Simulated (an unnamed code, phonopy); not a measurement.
# Quasi-harmonic thermodynamics of CaS (Oldhamite, Fm-3m), part 3 of 3

Wanted: α(T), C_P(T) and B(T) of CaS (Oldhamite) in the quasi-harmonic approximation.

What experiment has found for this phase:
- heat capacity C_P per formula unit 47.4 J/mol/K near room temperature (given in “High-Throughput Prediction of Finite-Temperature Properties using the Quasi-Harmonic Approximation”, 2016, arXiv:1603.06924)

unnamed code; DFT RPBE, scalar-relativistic, plane waves, PAW.

So far, principal linear expansion coefficients at 298 K (× 1e-6/K): step 6 (the quasi-harmonic study, q-mesh 2×2×2) 17.7. The relaxed cell has a = 5.787 Å (conventional setting).

The database entry behind the starting cell differs from later determinations by our own check (0.1 to 0.3 % short, probably kX units), so it need not match the best structure at ambient conditions.

## Step 8: The quasi-harmonic study, q-mesh 4×4×4

Thermal expansion follows from how the free energy of the vibrations (and of the electrons in a metal) changes with strain, so the program makes strained cells, their phonons and a fit in one run.

This step: DFT RPBE, scalar-relativistic, plane waves, PAW (unnamed code).

The input, input.yaml:

```yaml
crystal:
  lattice:
    - [0.0, 2.8935591281, 2.8935591281]
    - [2.8935591281, 0.0, 2.8935591281]
    - [2.8935591281, 2.8935591281, 0.0]
  atoms:
    - { symbol: Ca, position: [0.0, 0.0, 0.0] }
    - { symbol: S, position: [0.5, 0.5, 0.5] }
kpoints:
  mp_grid: { grid: [8, 8, 8] }
hamiltonian:
  xc: rpbe
scf:
  occupations: { method: fixed }
output:
  eigenvalues: true
phonons:
  method: dfpt
  qmesh: [4, 4, 4]
  temperatures: { t_max: 800.0, t_step: 50 }
  thermal_expansion: {}
```

The run is started by

```sh
> dft run input.yaml --threads 2 --pin off --max-ram 5120MiB --backend cpu --events-out ev --progress --plain --runs-dir out
```

Numbers of over 12 decimals in the logs are rounded to 6 here.

The program printed:

```text
[...]
Crystal: 2 atoms, lattice volume = 48.454 Å³
Basis set: ecut = 487.2 eV, 1243 PW (Γ), exchange–correlation on 60×60×60 points (8 copies of the dense FFT grid, shifted against one another)
Bands: 12, of which v1, the nominal top of the filled ones, is band 8 counted from 1 (7 counted from 0)
Symmetry: 48 space group operations
[...]
k-points: 29 of 512
[...]
SCF iter   1: F=—  HF=-2730.997364 eV  |F-HF|=—  |Δ(HF+E_count)|=         —  Δρ=2.38e-3  dr2=2.91e-3  ethr=1.77e-3  ⟨swp⟩=4.4  Hψ=1963  notcnv=0  defer=19
[...]
SCF iter   8: F=-2730.997261 eV  HF=-2730.997261 eV  |F-HF|=1.59e-11  |Δ(HF+E_count)|=  3.23e-11  Δρ=1.50e-7  dr2=1.80e-11  ethr=1.00e-12  ⟨swp⟩=7.3  Hψ=2120  notcnv=0
SCF 1 converged in 8 iterations: F = -2730.997261 eV  dr2 = 1.80e-11
[...]
relax step   1: F+E_penalty+E_count = -2730.99726088 eV  Δ(F+E_penalty+E_count) = +0.000e0 eV  max|allowed force component| = 5.686e-30 eV/Å  Δτ_max = 0.0000 Å  (8 SCF iters, accepted)
SCF converged after 8 iterations
Free energy (F): -2730.997261 eV
[...]
Internal energy: -2730.997261 eV  (E = F + TS)
E sigma→0 (E₀):  -2730.997261 eV
Fermi energy:    5.591264 eV
[...]
--- Stress (GPa, compression-positive) ---
       -0.003216       0.000000       0.000000
        0.000000      -0.003216      -0.000000
       -0.000000       0.000000      -0.003216
  P = ⅓ Tr σ = -0.0032 GPa (-0.032 kbar)
--- Band table (eV; the first three rows and the last of 29) ---
  k-point 0: bands = [... 4 lower, -5.5572, 5.5913, 5.5913, 5.5913, 9.6494, 9.8565, 9.8565, 9.8565]
  k-point 1: bands = [... 4 lower, -5.4637, 4.9823, 5.3929, 5.3929, 9.8193, 10.0666, 10.0666, 10.4113]
  k-point 2: bands = [... 4 lower, -5.2272, 3.9003, 4.9950, 4.9950, 9.9493, 10.6007, 10.6007, 11.6623]
  k-point 28: bands = [... 4 lower, -4.8996, 3.9304, 3.9304, 4.1663, 10.4558, 10.4558, 11.5206, 11.8571]
── thermal expansion: 3 new cells, 3 in all ──
thermal expansion: relaxation of cell 2
thermal expansion: relaxation of cell 3
── thermal expansion: 2 new cells, 5 in all ──
thermal expansion: relaxation of cell 4
thermal expansion: lower-state search of cell 4
thermal expansion: phonons of cell 4
thermal expansion: relaxation of cell 5
thermal expansion: phonons of cell 5
── thermal expansion: 6 new cells, 11 in all ──
thermal expansion: relaxation of cell 6
thermal expansion: relaxation of cell 7
thermal expansion: relaxation of cell 8
thermal expansion: relaxation of cell 9
thermal expansion: relaxation of cell 10
thermal expansion: relaxation of cell 11
thermal expansion: phonons of cell 6
thermal expansion: phonons of cell 7
thermal expansion: phonons of cell 8
--- Relaxed structure (1 steps of the walk, 1 accepted, 0 SCFs on fresh bases) ---
  F+E_penalty+E_count = -2730.99726088 eV   max|allowed force component| = 5.686e-30 eV/Å
  atoms:
    - { symbol: Ca, position: [0.0, 0.0, 0.0] }
    - { symbol: S, position: [0.5, 0.5, 0.5] }
--- Thermal expansion: 11 cells in 3 rounds, 0 GPa ---
  no lower state was reached at cell 4
  without vibrations: a 4.09203, b 4.09203, c 4.09203 Å, V 48.4507 Å³, B 51.59 GPa
  at 0 K: a 4.10158, b 4.10158, c 4.10158 Å, V 48.7908 Å³, B 50.58 GPa
  zero-point expansion: a +0.233, b +0.233, c +0.233, V +0.702 %
[...]
0.00    4.10158    4.10158    4.10158    48.7908 |    0.00    0.00    0.00    0.00 |   34.26 |     0.000     0.000 |    50.58    50.58
   100.00    4.10317    4.10317    4.10317    48.8477 |   10.31   10.31   10.31   30.93 |   45.73 |    29.537    29.396 |    50.08    50.32
   200.00    4.10880    4.10880    4.10880    49.0489 |   15.88   15.88   15.88   47.64 |   50.73 |    43.840    43.186 |    48.80    49.54
   298.15    4.11564    4.11564    4.11564    49.2943 |   17.81   17.81   17.81   53.42 |       - |    47.933    46.735 |    47.42    48.63
   350.00    4.11952    4.11952    4.11952    49.4337 |   18.49   18.49   18.49   55.46 |   54.55 |    49.084    47.588 |    46.66    48.12
   450.00    4.12737    4.12737    4.12737    49.7171 |   19.60   19.60   19.60   58.80 |   56.49 |    50.603    48.501 |    45.13    47.09
   550.00    4.13569    4.13569    4.13569    50.0182 |   20.65   20.65   20.65   61.96 |   58.31 |    51.739    48.969 |    43.54    46.00
   650.00    4.14447    4.14447    4.14447    50.3374 |   21.76   21.76   21.76   65.28 |   60.14 |    52.756    49.240 |    41.87    44.86
   750.00    4.15374    4.15374    4.15374    50.6761 |   22.98   22.98   22.98   68.93 |   62.04 |    53.773    49.409 |    40.12    43.67
   800.00    4.15858    4.15858    4.15858    50.8536 |   23.65   23.65   23.65   70.94 |   63.03 |    54.306    49.471 |    39.22    43.05
[...]
vibrations' free energy: its fit leaves 0.0003 meV an atom at the most
  the electrons' free energy at temperature is not in it: every band gap is over 0.83 eV
  free energies summed between the sampled wave vectors
[...]
the FFT grids of the static calculations differ: 30 × 30 × 30, 32 × 32 × 32
  band gaps on the cells' k-points are 2.526 to 2.724 eV
```

Run time: 15 min. Hardware: 2 threads of Arm Neoverse V2, shared host; peak memory 1.1 GiB; 30 min of CPU time.

This step gave:

```yaml
volume_expansion_coefficient_at_298_k: 53.42 1e-6/K
c_p_at_298_k: 23.97 J/mol-atom/K
entropy_at_298_k: 30.65 J/mol-atom/K
isothermal_bulk_modulus_at_298_k: 47.42 GPa
grueneisen_parameter_at_298_k: 1.609
principal_linear_expansion_coefficients_at_298_k: 17.81, 17.81, 17.81 1e-6/K
```

Strained cells of the study; zero-point energy where phonons were solved; the pressures are stresses at a fixed cutoff and can carry an offset from the finite basis. Expansion cells, by row:

```tsv
cell	|a| (Å)	|b| (Å)	|c| (Å)	V (Å³/atom)	E - E_lowest (meV/atom)	pressure, compression positive (GPa)	gap (eV)	zero-point energy (meV/atom)
1	4.092	4.092	4.092	24.23	0	-0.007	2.586	-
2	4.125	4.125	4.125	24.81	2.203	-1.181	2.63	-
3	4.06	4.06	4.06	23.65	2.254	1.287	2.539	-
4	4.092	4.092	4.092	24.23	0	-0.014	2.587	34.03
5	4.113	4.113	4.113	24.6	0.887	-0.762	2.614	33.22
6	4.135	4.135	4.135	24.99	3.692	-1.51	2.642	32.36
7	4.156	4.156	4.156	25.38	8.185	-2.187	2.667	31.53
8	4.178	4.178	4.178	25.78	14.37	-2.822	2.691	30.7
9	4.052	4.052	4.052	23.52	3.518	1.626	2.526	-
10	4.072	4.072	4.072	23.87	0.859	0.781	2.557	-
11	4.211	4.211	4.211	26.4	27.12	-3.721	2.724	-
```

Quasi-harmonic; a, b, c are the run's own cell vectors. Expansion, by row:

```tsv
T (K)	a (Å)	b (Å)	c (Å)	alpha (deg)	beta (deg)	gamma (deg)	cell volume (Å³/cell)	alpha_a (1e-6/K)	alpha_b (1e-6/K)	alpha_c (1e-6/K)	alpha_V (1e-6/K)	C_P (J/mol-atom/K)	C_V (J/mol-atom/K)	S (J/mol-atom/K)	B_T (GPa)	B_S (GPa)	Grueneisen	extrapolation	fit error (1e-6/K)
0	4.102	4.102	4.102	60	60	60	48.79	0	0	0	0	0	0	0	50.58	50.58	-	0	0
50	4.102	4.102	4.102	60	60	60	48.8	3.13	3.13	3.13	9.4	4.956	4.953	1.704	50.51	50.55	1.409	0	0.01
100	4.103	4.103	4.103	60	60	60	48.85	10.31	10.31	10.31	30.93	14.77	14.7	8.437	50.08	50.32	1.55	0	0.02
150	4.106	4.106	4.106	60	60	60	48.94	14	14	14	41.99	19.6	19.41	15.46	49.47	49.96	1.577	0	0.03
200	4.109	4.109	4.109	60	60	60	49.05	15.88	15.88	15.88	47.64	21.92	21.59	21.46	48.8	49.54	1.59	0	0.02
250	4.112	4.112	4.112	60	60	60	49.17	17.02	17.02	17.02	51.06	23.2	22.73	26.5	48.11	49.09	1.6	0	0.01
298.1	4.116	4.116	4.116	60	60	60	49.29	17.81	17.81	17.81	53.42	23.97	23.37	30.65	47.42	48.63	1.609	0	0.03
300	4.116	4.116	4.116	60	60	60	49.3	17.83	17.83	17.83	53.5	23.99	23.39	30.8	47.39	48.61	1.609	0	0.03
350	4.12	4.12	4.12	60	60	60	49.43	18.49	18.49	18.49	55.46	24.54	23.79	34.55	46.66	48.12	1.619	0	0.05
400	4.123	4.123	4.123	60	60	60	49.57	19.06	19.06	19.06	57.19	24.96	24.06	37.85	45.9	47.61	1.628	0	0.06
450	4.127	4.127	4.127	60	60	60	49.72	19.6	19.6	19.6	58.8	25.3	24.25	40.81	45.13	47.09	1.638	0	0.06
500	4.131	4.131	4.131	60	60	60	49.87	20.13	20.13	20.13	60.38	25.6	24.39	43.49	44.35	46.55	1.649	0	0.05
550	4.136	4.136	4.136	60	60	60	50.02	20.65	20.65	20.65	61.96	25.87	24.48	45.94	43.54	46	1.66	0	0.02
600	4.14	4.14	4.14	60	60	60	50.18	21.2	21.2	21.2	63.59	26.13	24.56	48.21	42.72	45.44	1.671	0	0.05
650	4.144	4.144	4.144	60	60	60	50.34	21.76	21.76	21.76	65.28	26.38	24.62	50.31	41.87	44.86	1.683	0	0.09
700	4.149	4.149	4.149	60	60	60	50.5	22.35	22.35	22.35	67.05	26.63	24.67	52.27	41.01	44.27	1.695	0	0.11
750	4.154	4.154	4.154	60	60	60	50.68	22.98	22.98	22.98	68.93	26.89	24.7	54.12	40.12	43.67	1.708	0	0.11
800	4.159	4.159	4.159	60	60	60	50.85	23.65	23.65	23.65	70.94	27.15	24.74	55.86	39.22	43.05	1.722	0	0.08
```

Table of expansion coefficient by temperature; values in 1e-6/K:

```tsv
temperature (K)	volume	principal 1
0	0	0
50	9.4	3.13
100	30.9	10.3
150	42.0	14
200	47.6	15.9
250	51.1	17.0
298	53.4	17.8
300	53.5	17.8
350	55.5	18.5
400	57.2	19.1
450	58.8	19.6
500	60.4	20.1
550	62.0	20.6
600	63.6	21.2
650	65.3	21.8
700	67.0	22.4
750	68.9	23.0
800	70.9	23.6
```

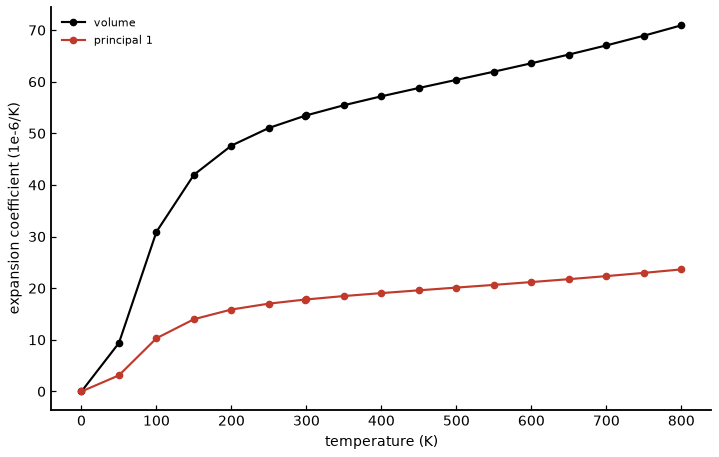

Expansion coefficient, plotted against temperature.

Changing the q-mesh (2×2×2 → 4×4×4) takes the volume expansion at 298 K from 53.1 to 53.4 × 10⁻⁶/K and B_T from 47.5 to 47.4 GPa.

## Step 9: Free-energy fit

This step: DFT RPBE, scalar-relativistic, plane waves, PAW (phonopy 4.10.0).

Numbers from this step:

- volume expansion coefficient at 300 K: 53.42 1e-6/K
- isothermal bulk modulus at 300 K: 47.39 GPa
- Grüneisen parameter at 300 K: 1.607

The energy (each curve on its own zero) by volume; values in meV/atom:

```tsv
volume (Å³/atom)	static	F at 0 K	F at 300 K	F at 800 K
24.230	0	1.66	4.15	10.5
24.595	0.89	1.74	3.08	6.45
24.991	3.69	3.68	3.74	3.83
25.380	8.18	7.35	6.09	2.89
25.775	14.4	12.7	10.1	3.45
```

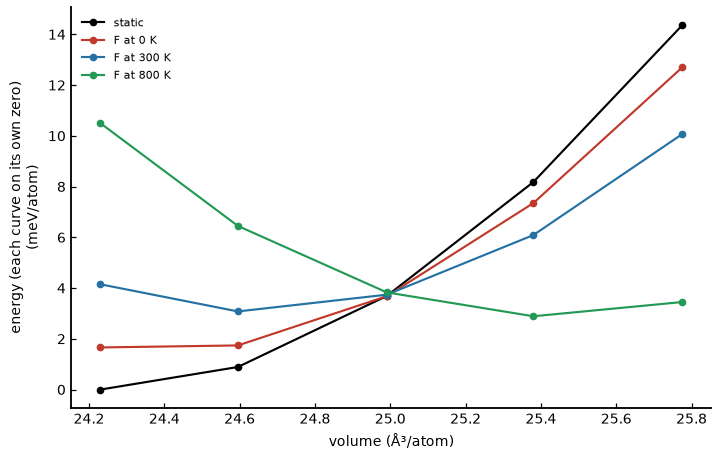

Energy (each curve on its own zero), plotted against volume.

Phonopy-qha, vinet fit of F(V) at each temperature. Qha vinet, by row:

```tsv
T (K)	fitted volume (Å³/atom)	alpha_V (1e-6/K)	B_T (GPa)	C_P (J/mol-atom/K)	Grueneisen
100	24.42	29.08	50.07	14.29	1.457
150	24.47	41.12	49.47	19.57	1.545
200	24.52	47.28	48.8	22	1.578
250	24.59	50.9	48.11	23.28	1.595
300	24.65	53.42	47.39	24.06	1.607
350	24.72	55.41	46.66	24.6	1.618
400	24.79	57.16	45.91	25.01	1.628
450	24.86	58.79	45.14	25.34	1.638
500	24.93	60.37	44.35	25.63	1.649
550	25.01	61.97	43.54	25.9	1.66
600	25.09	63.6	42.72	26.15	1.671
650	25.17	65.29	41.88	26.4	1.683
700	25.25	67.07	41.01	26.65	1.696
750	25.34	68.95	40.13	26.9	1.709
```

Table of volume expansion coefficient by temperature; values in 1e-6/K:

```tsv
temperature (K)	phonopy-qha, Vinet	unnamed code's own study
100	29.1	30.9
150	41.1	42.0
200	47.3	47.6
250	50.9	51.1
300	53.4	53.5
350	55.4	55.5
400	57.2	57.2
450	58.8	58.8
500	60.4	60.4
550	62.0	62.0
600	63.6	63.6
650	65.3	65.3
700	67.1	67.0
750	69.0	68.9
```

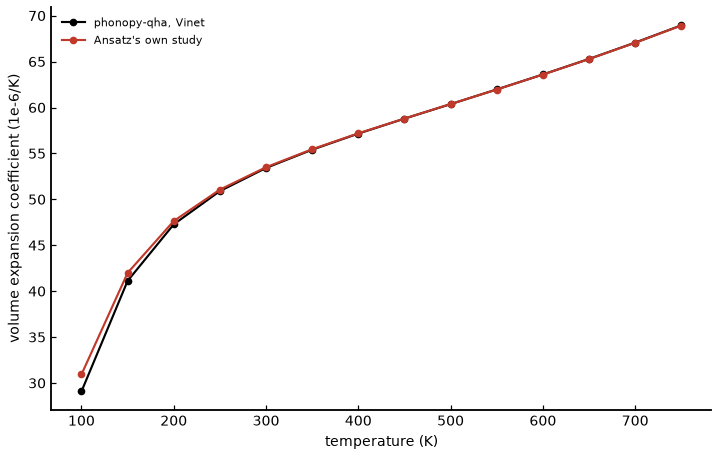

Volume expansion coefficient, plotted against temperature.

The fit gives a volume expansion of 53.4 × 10⁻⁶/K at 300 K, against 53.4 at 298 K from the study itself, whose static fit uses more cells.

## Step 10: Results

| Item | Value |
| --- | --- |
| settings of these figures | RPBE, 487.2 eV, k 8×8×8, q 4×4×4 |
| volume expansion coefficient at 298 K | 53.42 1e-6/K |
| C_P at 298 K | 23.97 J/mol-atom/K |
| entropy at 298 K | 30.65 J/mol-atom/K |
| isothermal bulk modulus at 298 K | 47.42 GPa |
| Grüneisen parameter at 298 K | 1.609 |
| volume at 298 K | 24.65 Å³/atom |
| principal linear expansion coefficients at 298 K | 17.81, 17.81, 17.81 1e-6/K |

In words: Near room temperature CaS (Oldhamite) expands by 53.4 × 10⁻⁶/K in volume by RPBE, with C_P = 24.0 J/(mol K) per mole of atoms and B_T = 47.4 GPa. C_P at room temperature is 96 % of the classical 3R an atom; C_V is 94 %, and the rest is expansion work. A measured heat capacity per formula unit near room temperature is 47.4 J/mol/K (arXiv:1603.06924); the calculated 47.9 J/mol/K differs by +1 %. Changing the q-mesh moves the volume expansion at 298 K between 53.1 and 53.4 × 10⁻⁶/K, while the CPU time spans a factor of 5.7. The PAW files were made for PBE and are used here under another functional, for which the program regenerates the frozen cores.

[Logs are printed without paths, hosts, clocks, repeated set-up lines and the standing remarks that a program may print on its own settings, such as how far it seeks lower states.]

[Hosts, paths, dates, database ids (printed as entryN), source tags and the programs' standing remarks are cut or masked in the printed files.]

[A step with changed settings may run another functional than the one named; its input shows which.]
